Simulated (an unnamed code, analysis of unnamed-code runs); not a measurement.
# A hop of Li in Li6Br3N (P2_1/c), charge 0, part 3 of 4

Aim: the barrier of one jump in Li6Br3N (P2_1/c) at charge 0: V_Li hop (2.7 Å). The model is a cell of 40 host atoms with 1 Li taken out; Li is the atom that moves.

unnamed code; plane-wave PAW DFT, PBEsol; nudged elastic band between two relaxed defect structures.

So far: The starting structure; Relaxation of the start point, charge 0; Relaxation of the end point, charge 0.

## (4) Nudged elastic band, charge 0

3 movable images are laid between the ends on straight lines. Each image feels the true force across the path and a spring force along it. The highest image is set to climb to the top of the path.

This step: plane-wave PAW DFT, PBEsol; nudged elastic band between two relaxed defect structures.

Contents of q0_M1.neb/input.yaml:

```yaml
crystal:
  lattice:
    - [6.16672471, 6.29991558, -0.01161901]
    - [-6.16672471, 6.29991558, 0.01161901]
    - [-6.12768378, 0.0, 8.88140991]
  atoms:
    - { symbol: Li, position: [0.37677457, 0.07048656, 0.70583089] }
    - { symbol: Li, position: [0.8609206, 0.57072647, 0.69954959] }
    - { symbol: Li, position: [0.02942751, 0.80682199, 0.96415492] }
    - { symbol: Li, position: [0.53083891, 0.30375998, 0.97127994] }
    - { symbol: Li, position: [0.46370747, 0.69105966, 0.03456066] }
    - { symbol: Li, position: [0.96639387, 0.19280098, 0.02962848] }
    - { symbol: Li, position: [0.94313511, 0.71876994, 0.46846937] }
    - { symbol: Li, position: [0.03669379, 0.28768868, 0.51999286] }
    - { symbol: Li, position: [0.55332393, 0.79576814, 0.52692222] }
    - { symbol: Li, position: [0.34403156, 0.41259078, 0.08845423] }
    - { symbol: Li, position: [0.83617563, 0.91911777, 0.0703972] }
    - { symbol: Li, position: [0.31615687, 0.60791732, 0.80594752] }
    - { symbol: Li, position: [0.81423513, 0.11491359, 0.79357824] }
    - { symbol: Li, position: [0.33343047, 0.42407957, 0.56429619] }
    - { symbol: Li, position: [0.82758873, 0.91919701, 0.57088401] }
    - { symbol: Li, position: [0.1410514, 0.42736237, 0.29236778] }
    - { symbol: Li, position: [0.63533423, 0.93399855, 0.30034509] }
    - { symbol: Li, position: [0.18037476, 0.88954151, 0.19544535] }
    - { symbol: Li, position: [0.68280793, 0.38159486, 0.20672452] }
    - { symbol: Li, position: [0.15768546, 0.07961211, 0.91928374] }
    - { symbol: Li, position: [0.66038411, 0.57670316, 0.93032733] }
    - { symbol: Li, position: [0.19451006, 0.0778214, 0.42843894] }
    - { symbol: Li, position: [0.66972649, 0.58447516, 0.43103863] }
    - { symbol: Br, position: [0.35673291, 0.10745216, 0.26452027] }
    - { symbol: Br, position: [0.87450546, 0.60605412, 0.2616365] }
    - { symbol: Br, position: [0.13650888, 0.38557706, 0.73538928] }
    - { symbol: Br, position: [0.63434439, 0.88244924, 0.74813034] }
    - { symbol: Br, position: [0.14327433, 0.88969806, 0.75671087] }
    - { symbol: Br, position: [0.63660029, 0.38091387, 0.76061521] }
    - { symbol: Br, position: [0.35830422, 0.61311746, 0.24831041] }
    - { symbol: Br, position: [0.8717496, 0.1148692, 0.24739252] }
    - { symbol: Br, position: [0.00281001, 0.50011612, -0.00401946] }
    - { symbol: Br, position: [0.50312233, -0.00420524, 0.00773326] }
    - { symbol: Br, position: [0.25242797, 0.74601188, 0.5058706] }
    - { symbol: Br, position: [0.74858119, 0.24908123, 0.49911772] }
    - { symbol: "N", position: [0.24059001, 0.25140357, 0.50223332] }
    - { symbol: "N", position: [0.7491664, 0.75217001, 0.49996124] }
    - { symbol: "N", position: [-0.0028785, 0.0006329, -0.0046216] }
    - { symbol: "N", position: [0.49927705, 0.49509686, 0.00632218] }
basis:
  ecutwfc: 420
  xc_grid: 2
hamiltonian:
  xc: pbesol
kpoints:
  mp_grid: { grid: [1, 1, 1], shift: [0.25, 0.25, 0.25] }
magnetization:
  spin_polarized: true
  initial_magnetization: 1
  spin_locking: { lock_magnetization: hard }
scf:
  occupations: { method: fixed }
  max_iter: 60
output:
  forces: true
neb:
  images: 3
  f_tol: 0.03
  climbing: true
  initial_path: linear
  max_iterations: 45
  order_check: false
  final_atoms:
    - { symbol: Li, position: [0.37000481, 0.08770228, 0.71082595] }
    - { symbol: Li, position: [0.85472798, 0.5594721, 0.69555347] }
    - { symbol: Li, position: [0.03035243, 0.79572019, 0.97680307] }
    - { symbol: Li, position: [0.52011442, 0.31185126, 0.95879509] }
    - { symbol: Li, position: [0.46483967, 0.69534838, 0.03063744] }
    - { symbol: Li, position: [0.97801664, 0.19288436, 0.03329495] }
    - { symbol: Li, position: [0.94605388, 0.71525387, 0.47379001] }
[... 8 lines left out ...]
    - { symbol: Li, position: [0.44116013, 0.24399723, 0.44776553] }
    - { symbol: Li, position: [0.64586321, 0.94312611, 0.30599797] }
    - { symbol: Li, position: [0.18887147, 0.88359755, 0.19759553] }
    - { symbol: Li, position: [0.67691401, 0.38795472, 0.19695127] }
    - { symbol: Li, position: [0.15182881, 0.07625875, 0.91276727] }
    - { symbol: Li, position: [0.66153066, 0.57924101, 0.92559221] }
    - { symbol: Li, position: [0.17614429, 0.09045521, 0.41626827] }
    - { symbol: Li, position: [0.67158582, 0.59956793, 0.41229209] }
    - { symbol: Br, position: [0.35873679, 0.11772771, 0.25641137] }
    - { symbol: Br, position: [0.86780303, 0.60453826, 0.26645342] }
    - { symbol: Br, position: [0.13632947, 0.38834154, 0.72951119] }
    - { symbol: Br, position: [0.61987154, 0.89469262, 0.73624237] }
    - { symbol: Br, position: [0.14615323, 0.89408632, 0.75697588] }
    - { symbol: Br, position: [0.61841944, 0.3790198, 0.74488954] }
    - { symbol: Br, position: [0.36220425, 0.59526053, 0.2558928] }
    - { symbol: Br, position: [0.86496649, 0.12353716, 0.23866355] }
    - { symbol: Br, position: [-0.01222593, 0.50888648, -0.02639953] }
    - { symbol: Br, position: [0.50215691, -0.0043325, 0.01167028] }
    - { symbol: Br, position: [0.24517539, 0.76033861, 0.49465442] }
    - { symbol: Br, position: [0.75390087, 0.24129717, 0.50150152] }
    - { symbol: "N", position: [0.2552013, 0.24761791, 0.5024286] }
    - { symbol: "N", position: [0.7495291, 0.75213281, 0.50056103] }
    - { symbol: "N", position: [0.00064407, -0.00342981, 0.00087414] }
    - { symbol: "N", position: [0.4951052, 0.50236274, -0.00285593] }
```

On the command line:

```bash
$ dft run input.yaml --threads 4 --pin off --max-ram 7536MiB --backend cpu --events-out ev --progress --plain --runs-dir out
```

Numbers of over 12 decimals in the logs are rounded to 6 here.

Output:

```text
[...]
Warning: neb: disabling space-group detection — the band's intermediate images generally break the endpoint symmetry, so the full k-mesh is solved, and no spatial operation symmetrises the density, except that a semilocal band can use its path's symmetry [...]
[...]
parallel-image band execution: 3 concurrent image workers
NEB image 0
Crystal: 39 atoms, lattice volume = 689.186 Å³
Basis set: ecut = 420 eV, 13477 PW (Γ), exchange–correlation on 120×120×150 points (8 copies of the dense FFT grid, shifted against one another)
Bands: 126, of which v1, the nominal top of the filled ones, is band 87 counted from 1 (86 counted from 0)
Symmetry: 1 space group operations
k-points: 1
[...]
Starting moments: Σ|m| = 1 μB on 39 of 39 sites
[...]
SCF iter   1: F=—  HF=-39092.637312 eV  |F-HF|=—  |Δ(HF+E_count)|=         —  Δρ=4.07e-2 (↑3.75e-2 ↓4.07e-2)  dr2=1.01e2  dr2_m=1.35e-1  M=1.000 μB ∫|m|=1.019 μB  β_m=0.30  ethr=3.10e-3  ⟨swp⟩=6.0  Hψ=872  notcnv=0  defer=66
[...]
SCF iter  15: F=-39062.206306 eV  HF=-39062.206306 eV  |F-HF|=1.56e-9  |Δ(HF+E_count)|=   1.92e-9  Δρ=3.58e-7 (↑1.86e-7 ↓3.58e-7)  dr2=2.39e-9  dr2_m=1.74e-10  M=1.000 μB ∫|m|=1.094 μB  ethr=1.38e-11  ⟨swp⟩=1.0  Hψ=553  notcnv=0
SCF 1 converged in 15 iterations: F = -39062.206306 eV  dr2 = 2.39e-9
[...]
NSCF: frozen V_eff on 1 k-points
NEB image 4
SCF iter   1: F=—  HF=-39092.594753 eV  |F-HF|=—  |Δ(HF+E_count)|=         —  Δρ=4.03e-2 (↑3.75e-2 ↓4.03e-2)  dr2=1.00e2  dr2_m=7.57e-2  M=1.000 μB ∫|m|=1.016 μB  β_m=0.30  ethr=3.10e-3  ⟨swp⟩=6.0  Hψ=856  notcnv=0  defer=68
[...]
SCF iter  15: F=-39062.229288 eV  HF=-39062.229288 eV  |F-HF|=2.18e-11  |Δ(HF+E_count)|=   3.36e-9  Δρ=3.72e-7 (↑1.42e-7 ↓3.72e-7)  dr2=1.19e-9  dr2_m=2.62e-10  M=1.000 μB ∫|m|=1.084 μB  ethr=5.50e-12  ⟨swp⟩=1.0  Hψ=548  notcnv=0
SCF 2 converged in 15 iterations: F = -39062.229288 eV  dr2 = 1.19e-9
[...]
NEB end point (image 0): max|allowed force component| = 1.072e-2 eV/Å (the criterion of neb.relax_end_points is 1.000e-2)
NEB end point (image 4): max|allowed force component| = 1.249e-2 eV/Å (the criterion of neb.relax_end_points is 1.000e-2)
NEB image 1
[...]
SCF iter   1: F=—  HF=-39093.735551 eV  |F-HF|=—  |Δ(HF+E_count)|=         —  Δρ=4.15e-2 (↑3.83e-2 ↓4.15e-2)  dr2=1.04e2  dr2_m=1.41e-1  M=1.000 μB ∫|m|=1.020 μB  β_m=0.30  ethr=3.10e-3  ⟨swp⟩=6.0  Hψ=872  notcnv=0  defer=66
[...]
SCF iter  16: F=-39061.766981 eV  HF=-39061.766981 eV  |F-HF|=4.74e-9  |Δ(HF+E_count)|=   7.77e-9  Δρ=7.48e-7 (↑3.40e-7 ↓7.48e-7)  dr2=8.87e-9  dr2_m=9.03e-10  M=1.000 μB ∫|m|=1.098 μB  ethr=5.78e-11  ⟨swp⟩=4.0  Hψ=582  notcnv=0
SCF 3 converged in 16 iterations: F = -39061.766981 eV  dr2 = 8.87e-9
NEB image 2
[...]
SCF iter   1: F=—  HF=-39094.021463 eV  |F-HF|=—  |Δ(HF+E_count)|=         —  Δρ=4.19e-2 (↑3.88e-2 ↓4.19e-2)  dr2=1.05e2  dr2_m=1.34e-1  M=1.000 μB ∫|m|=1.021 μB  β_m=0.30  ethr=3.10e-3  ⟨swp⟩=6.5  Hψ=867  notcnv=0  defer=66
[...]
SCF iter  19: F=-39061.264113 eV  HF=-39061.264113 eV  |F-HF|=8.77e-9  |Δ(HF+E_count)|=   7.57e-9  Δρ=7.20e-7 (↑2.77e-7 ↓7.20e-7)  dr2=1.15e-8  dr2_m=5.41e-10  M=1.000 μB ∫|m|=1.106 μB  ethr=5.78e-11  ⟨swp⟩=2.0  Hψ=626  notcnv=0
SCF 4 converged in 19 iterations: F = -39061.264113 eV  dr2 = 1.15e-8
NEB image 3
SCF iter   1: F=—  HF=-39093.746198 eV  |F-HF|=—  |Δ(HF+E_count)|=         —  Δρ=4.13e-2 (↑3.83e-2 ↓4.13e-2)  dr2=1.03e2  dr2_m=1.04e-1  M=1.000 μB ∫|m|=1.019 μB  β_m=0.30  ethr=3.10e-3  ⟨swp⟩=6.0  Hψ=844  notcnv=0  defer=66
[...]
SCF iter  18: F=-39061.773067 eV  HF=-39061.773067 eV  |F-HF|=5.75e-10  |Δ(HF+E_count)|=   1.82e-9  Δρ=3.56e-7 (↑1.61e-7 ↓3.56e-7)  dr2=1.98e-9  dr2_m=1.87e-10  M=1.000 μB ∫|m|=1.090 μB  ethr=1.06e-11  ⟨swp⟩=1.5  Hψ=556  notcnv=0
SCF 5 converged in 18 iterations: F = -39061.773067 eV  dr2 = 1.98e-9
NEB iter   1: max|band force component| = 3.349e0 eV/Å  barrier→ = 0.9422 eV  barrier← = 0.9652 eV  Δτ_max = 0.1848 Å  (83 SCF iters)
  M     (μB):  +1.0000  +1.0000  +1.0000  +1.0000  +1.0000
  M_abs (μB):   1.0935   1.0969   1.1050   1.0889   1.0836
NEB image 1
[...]
Starting moments: Σ|m| = 1 μB on 39 of 39 sites; this step starts from the density that it was given
[...]
SCF iter  12: F=-39061.989897 eV  HF=-39061.989897 eV  |F-HF|=2.35e-9  |Δ(HF+E_count)|=   2.68e-8  Δρ=6.51e-7 (↑5.04e-7 ↓6.51e-7)  dr2=8.90e-9  dr2_m=2.90e-10  M=1.000 μB ∫|m|=1.100 μB  ethr=5.78e-11  ⟨swp⟩=2.0  Hψ=650  notcnv=0
SCF 6 converged in 12 iterations: F = -39061.989897 eV  dr2 = 8.90e-9
NEB image 2
[...]
SCF iter  18: F=-39061.712144 eV  HF=-39061.712144 eV  |F-HF|=1.56e-8  |Δ(HF+E_count)|=   1.35e-9  Δρ=9.13e-7 (↑3.16e-7 ↓9.13e-7)  dr2=1.77e-8  dr2_m=8.49e-10  M=1.000 μB ∫|m|=1.112 μB  ethr=2.10e-11  ⟨swp⟩=1.0  Hψ=551  notcnv=0
SCF 7 converged in 18 iterations: F = -39061.712144 eV  dr2 = 1.77e-8
NEB image 3
[...]
SCF iter  15: F=-39062.011981 eV  HF=-39062.011981 eV  |F-HF|=3.64e-11  |Δ(HF+E_count)|=  1.60e-10  Δρ=1.60e-7 (↑6.88e-8 ↓1.60e-7)  dr2=2.17e-10  dr2_m=4.95e-11  M=1.000 μB ∫|m|=1.093 μB  ethr=9.49e-12  ⟨swp⟩=1.0  Hψ=553  notcnv=0
SCF 8 converged in 15 iterations: F = -39062.011981 eV  dr2 = 2.17e-10
NEB iter   2: max|band force component| = 1.854e0 eV/Å  barrier→ = 0.4942 eV  barrier← = 0.5171 eV  Δτ_max = 0.1706 Å  (45 SCF iters)
  M     (μB):  +1.0000  +1.0000  +1.0000  +1.0000  +1.0000
  M_abs (μB):   1.0935   1.0989   1.1113   1.0923   1.0836
NEB image 1
[...]
SCF iter  12: F=-39062.101952 eV  HF=-39062.101952 eV  |F-HF|=5.75e-10  |Δ(HF+E_count)|=   2.10e-8  Δρ=4.51e-7 (↑2.55e-7 ↓4.51e-7)  dr2=2.61e-9  dr2_m=3.48e-10  M=1.000 μB ∫|m|=1.099 μB  ethr=5.78e-11  ⟨swp⟩=2.0  Hψ=550  notcnv=0
SCF 9 converged in 12 iterations: F = -39062.101952 eV  dr2 = 2.61e-9
NEB image 2
[...]
SCF iter  15: F=-39061.940058 eV  HF=-39061.940058 eV  |F-HF|=1.16e-10  |Δ(HF+E_count)|=  5.97e-10  Δρ=1.22e-7 (↑7.09e-8 ↓1.22e-7)  dr2=2.43e-10  dr2_m=2.05e-11  M=1.000 μB ∫|m|=1.114 μB  ethr=1.01e-11  ⟨swp⟩=1.0  Hψ=554  notcnv=0
SCF 10 converged in 15 iterations: F = -39061.940058 eV  dr2 = 2.43e-10
NEB image 3
[...]
NEB image 3
[...]
SCF iter  10: F=-39062.200027 eV  HF=-39062.200027 eV  |F-HF|=8.44e-10  |Δ(HF+E_count)|=   1.10e-8  Δρ=3.16e-7 (↑1.81e-7 ↓3.16e-7)  dr2=1.27e-9  dr2_m=1.56e-10  M=1.000 μB ∫|m|=1.089 μB  ethr=7.72e-12  ⟨swp⟩=1.0  Hψ=579  notcnv=0
SCF 59 converged in 10 iterations: F = -39062.200027 eV  dr2 = 1.27e-9
NEB image 1
[...]
NEB image 3
[...]
NEB image 2
[...]
the band table was solved once a step of the walk had ended and its energy, with any forces and stress, was formed, with the checks that follow a solve (1448 applications of the Hamiltonian). They found nothing against the state; [...]
NEB iter  21: max|band force component| = 1.992e-2 eV/Å  barrier→ = 0.1050 eV  barrier← = 0.1280 eV  CI = image 2  Δτ_max = 0.0000 Å  (29 SCF iters)
  M     (μB):  +1.0000  +1.0000  +1.0000  +1.0000  +1.0000
  M_abs (μB):   1.0935   1.0943   1.0965   1.0885   1.0836
NEB image 0, for a test of the images' electronic states
[...]
SCF iter  12: F=-39062.206306 eV  HF=-39062.206306 eV  |F-HF|=6.96e-8  |Δ(HF+E_count)|=   2.12e-8  Δρ=1.56e-6 (↑1.36e-6 ↓1.56e-6)  dr2=8.03e-8  dr2_m=1.88e-10  M=1.000 μB ∫|m|=1.094 μB  ethr=4.87e-11  ⟨swp⟩=2.0  Hψ=655  notcnv=0
SCF 60 converged in 12 iterations: F = -39062.206306 eV  dr2 = 8.03e-8
NEB image 2, for a test of the images' electronic states
[...]
SCF iter  13: F=-39062.101313 eV  HF=-39062.101313 eV  |F-HF|=6.75e-9  |Δ(HF+E_count)|=   3.14e-8  Δρ=8.05e-7 (↑4.21e-7 ↓8.05e-7)  dr2=1.32e-8  dr2_m=7.72e-10  M=1.000 μB ∫|m|=1.097 μB  ethr=2.89e-11  ⟨swp⟩=2.0  Hψ=707  notcnv=0
SCF 61 converged in 13 iterations: F = -39062.101313 eV  dr2 = 1.32e-8
NEB image 2, for a test of the images' electronic states
[...]
SCF iter  15: F=-39062.101313 eV  HF=-39062.101313 eV  |F-HF|=2.12e-9  |Δ(HF+E_count)|=  6.11e-10  Δρ=4.61e-7 (↑3.02e-7 ↓4.61e-7)  dr2=3.64e-9  dr2_m=3.90e-10  M=1.000 μB ∫|m|=1.097 μB  ethr=1.22e-11  ⟨swp⟩=1.0  Hψ=553  notcnv=0
SCF 62 converged in 15 iterations: F = -39062.101313 eV  dr2 = 3.64e-9
NEB image 4, for a test of the images' electronic states
[...]
SCF iter  13: F=-39062.229287 eV  HF=-39062.229288 eV  |F-HF|=2.26e-8  |Δ(HF+E_count)|=   2.28e-8  Δρ=1.18e-6 (↑8.98e-7 ↓1.18e-6)  dr2=3.05e-8  dr2_m=1.42e-9  M=1.000 μB ∫|m|=1.084 μB  ethr=5.78e-11  ⟨swp⟩=2.0  Hψ=650  notcnv=0
SCF 63 converged in 13 iterations: F = -39062.229287 eV  dr2 = 3.05e-8
electronic states of the nudged elastic band's images, tested at iteration 21, where its forces meet neb.f_tol (images are counted from 0 at the initial end point): SCFs from a neighbouring image's density for 0, 2, 4. [...]
SCF converged after 9 iterations
[...]
Magnetization: 1.0000 μB (87.0000 up, 86.0000 down)
Absolute magnetization: 1.0965 μB (∫|ρ↑−ρ↓|, with the PAW one-centre terms)
[...]
Per-site moments (μB) at R_I (Å): [(0.00843282, 0.805325), (0.000641106, 0.791982), (-1.571817415302787e-5, 0.789397), [... 36 left out ...]
Free energy (F): -39062.101313 eV
[...]
Internal energy: -39062.101313 eV  (E = F + TS)
E sigma→0 (E₀):  -39062.101313 eV
Fermi energy:    3.136484 (↑ 3.114769, ↓ 3.136484) eV
[...]
--- Forces (eV/Å), atoms counted from 1 ---
  atom   1  Li    -0.00129479    -0.00291268     0.00156231
  atom   2  Li    -0.00016686    -0.00102624     0.00033501
  [... 5 atoms left out ...]
  atom   8  Li     0.00166157    -0.00019150     0.00095199
  [... 1 atom left out ...]
  atom  10  Li     0.00103134     0.00192038    -0.00039074
  [... 3 atoms left out ...]
  atom  14  Li    -0.00031064     0.00093368    -0.00039233
  [... 1 atom left out ...]
  atom  16  Li    -0.00195205     0.00111853    -0.00338046
  [... 5 atoms left out ...]
  atom  22  Li     0.00211927     0.00150048    -0.00117776
  [... 1 atom left out ...]
  atom  24  Br    -0.00163924    -0.00169757     0.00053685
  [... 5 atoms left out ...]
  atom  30  Br     0.00134009    -0.00051771     0.00167384
  [... 1 atom left out ...]
  atom  32  Br    -0.00066081    -0.00084776    -0.00089929
  [... 3 atoms left out ...]
  atom  36  N      0.00093994    -0.00023843    -0.00028345
  [... 3 atoms left out ...]
  max |Σ_I F_I| component: 1.54e-5 eV/Å
--- Band table (eV) ---
[...]
this run last wrote the band of iteration 21 to <dir>; this run last wrote the band within `neb.f_tol` of iteration 19 to <dir>
--- NEB band (5 images, 21 band iterations, 665 SCF iterations, 53 more in tests of the images' electronic states and relaxations of end points) ---
  forward barrier  = 0.104994 eV
  backward barrier = 0.127975 eV
  climbing image's point = of an order that was not read
  energies are F+E_penalty+E_count in eV, relative to image 0
  image     s (Å)  Δ vs image 0  max|band force component| (eV/Å)     M (μB)  M_abs (μB)
      0    0.0000      0.000000                                 —    +1.0000      1.0935
      1    0.9515      0.051238                          1.992e-2    +1.0000      1.0943
  *   2    1.9028      0.104994                          3.841e-3    +1.0000      1.0965
      3    2.8620      0.006279                          1.181e-2    +1.0000      1.0885
      4    3.8212     -0.022981                                 —    +1.0000      1.0836
  climbing-image geometry (image 2):
  cell:  # Å, volume = 689.1857 Å³
    - [6.16672471, 6.29991558, -0.01161901]
    - [-6.16672471, 6.29991558, 0.01161901]
    - [-6.12768378, 0.0, 8.88140991]
  atoms:
    - { symbol: Li, position: [0.357833, 0.075532, 0.713264] }
    - { symbol: Li, position: [0.875398, 0.568907, 0.701431] }
    - { symbol: Li, position: [0.035513, 0.797633, 0.978440] }
    - { symbol: Li, position: [0.557644, 0.308064, 0.970850] }
    - { symbol: Li, position: [0.448161, 0.688998, 0.029539] }
    - { symbol: Li, position: [0.958068, 0.196678, 0.024250] }
    - { symbol: Li, position: [0.939914, 0.737521, 0.460600] }
    - { symbol: Li, position: [0.036979, 0.290989, 0.513108] }
    - { symbol: Li, position: [0.563658, 0.761219, 0.547010] }
    - { symbol: Li, position: [0.317133, 0.409427, 0.030202] }
    - { symbol: Li, position: [0.835556, 0.914945, 0.078716] }
    - { symbol: Li, position: [0.345350, 0.623890, 0.791873] }
    - { symbol: Li, position: [0.803733, 0.106454, 0.796660] }
    - { symbol: Li, position: [0.322525, 0.427319, 0.561034] }
    - { symbol: Li, position: [0.819860, 0.916614, 0.579019] }
    - { symbol: Li, position: [0.297721, 0.348095, 0.334334] }
    - { symbol: Li, position: [0.628762, 0.935491, 0.305178] }
    - { symbol: Li, position: [0.176613, 0.895495, 0.195644] }
    - { symbol: Li, position: [0.663983, 0.380219, 0.209502] }
    - { symbol: Li, position: [0.147579, 0.078556, 0.914104] }
    - { symbol: Li, position: [0.683126, 0.586244, 0.956848] }
    - { symbol: Li, position: [0.182756, 0.075926, 0.429750] }
    - { symbol: Li, position: [0.685204, 0.587686, 0.426555] }
    - { symbol: Br, position: [0.351727, 0.123479, 0.251557] }
    - { symbol: Br, position: [0.875640, 0.598860, 0.270716] }
    - { symbol: Br, position: [0.144130, 0.386295, 0.741070] }
    - { symbol: Br, position: [0.612900, 0.887486, 0.740566] }
    - { symbol: Br, position: [0.143554, 0.881004, 0.763567] }
    - { symbol: Br, position: [0.631000, 0.386963, 0.748308] }
    - { symbol: Br, position: [0.369109, 0.631803, 0.246256] }
    - { symbol: Br, position: [0.866455, 0.116374, 0.246058] }
    - { symbol: Br, position: [-0.000737, 0.503397, -0.009413] }
    - { symbol: Br, position: [0.503166, -0.000369, 0.007793] }
    - { symbol: Br, position: [0.247660, 0.753643, 0.496037] }
    - { symbol: Br, position: [0.749120, 0.243789, 0.503933] }
    - { symbol: N, position: [0.248135, 0.246951, 0.503471] }
    - { symbol: N, position: [0.751969, 0.752500, 0.503420] }
    - { symbol: N, position: [-0.008620, -0.000606, -0.003403] }
    - { symbol: N, position: [0.502821, 0.498012, 0.000733] }
```

Wall time 11 min (4 threads of Arm Neoverse V2, shared host); peak memory 3 GiB.

The column dr2 measures how far the density is from self-consistency, as an energy; F and HF (Harris–Foulkes) agree once it is small.

The path, image by image:

```
image  path (Å)  energy (eV)     Li16: x, y, z (Å)
    0     0.000       0.0000  -3.557, 3.581, 2.600
    1     0.951       0.0512  -3.081, 3.707, 2.625
    2     1.903       0.1050  -2.359, 4.069, 2.970
    3     2.862       0.0063  -1.828, 4.383, 3.566
    4     3.821      -0.0230  -1.528, 4.316, 3.974
```

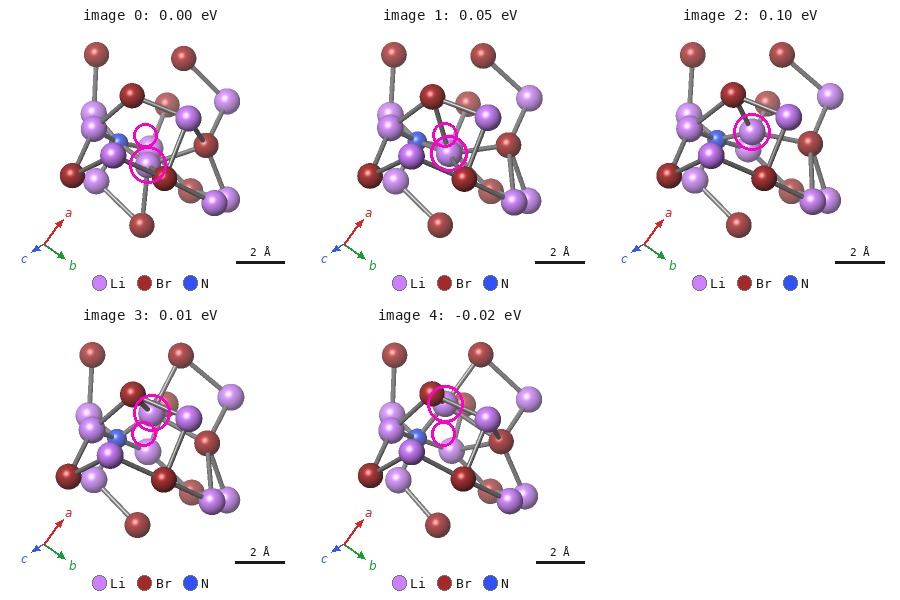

Images along the path; Li16 is ringed. A ring with no atom in it marks the middle of the ideal hop.

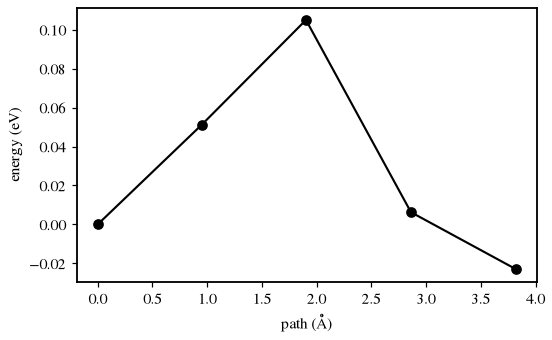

Energy along the path.

This step gave:

- free energy: -39062.1013 eV
- total moment: 1 μB
- integral of the absolute spin density: 1.096 μB
- spin contamination: 0.004482
- barrier forward: 0.1050 eV
- barrier backward: 0.1280 eV
- end less start: -0.02298 eV
- hop length: 2.559 Å

[end of part 3 of 4]

[Logs are printed without paths, hosts, clocks, repeated set-up lines and the standing remarks that a program may print on its own settings, such as how far it seeks lower states.]

[Hosts, paths, dates, database ids (printed as entryN), source tags and the programs' standing remarks are cut or masked in the printed files.]
